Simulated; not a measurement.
# Relaxation around Sn on the N site in AlGaN₂

Sn on the N site in AlGaN₂, a crystal with space group P3m1: charge state −1, in a supercell of 32 atoms whose total spin moment was set to 2 μB. The atoms were relaxed with PBEsol.

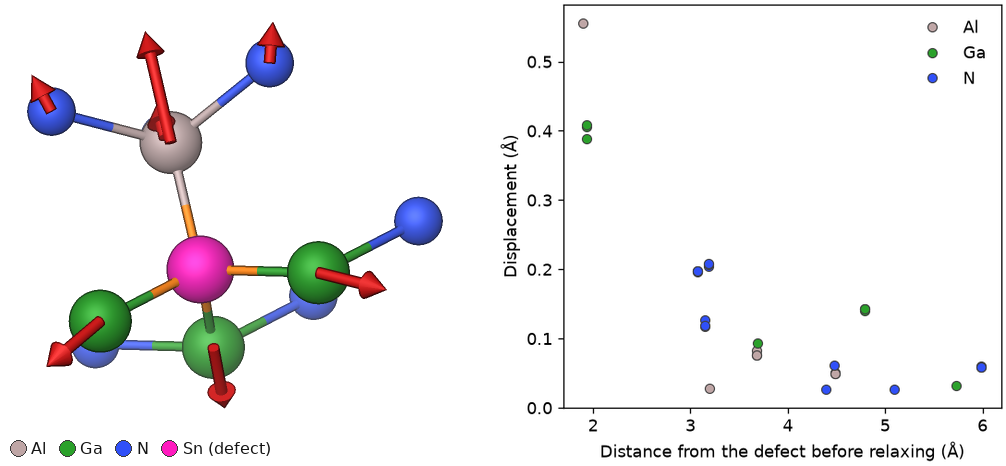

Left: the surroundings of the defect before relaxing, with arrows 3 times as long as the displacements. Right: how far each other atom moves.

The nearest neighbours of the Sn atom are one Al and three Ga. Their distance from it grows from 1.92 to 2.36 Å on average. The largest displacement of another atom is 0.56 Å; beyond 3.1 Å, half the shortest distance between a defect and its periodic image, no atom moves by more than 0.21 Å.

Cost of the run (relaxation of atoms, PBEsol, spin-polarised, Al8Ga8SnN15, 32 atoms, charge -1, k-mesh 2×2×2, cutoff 420 eV): 59 s of wall time on 4 threads of Intel Xeon Platinum 8375C at 2.90GHz (Ice Lake), shared host.
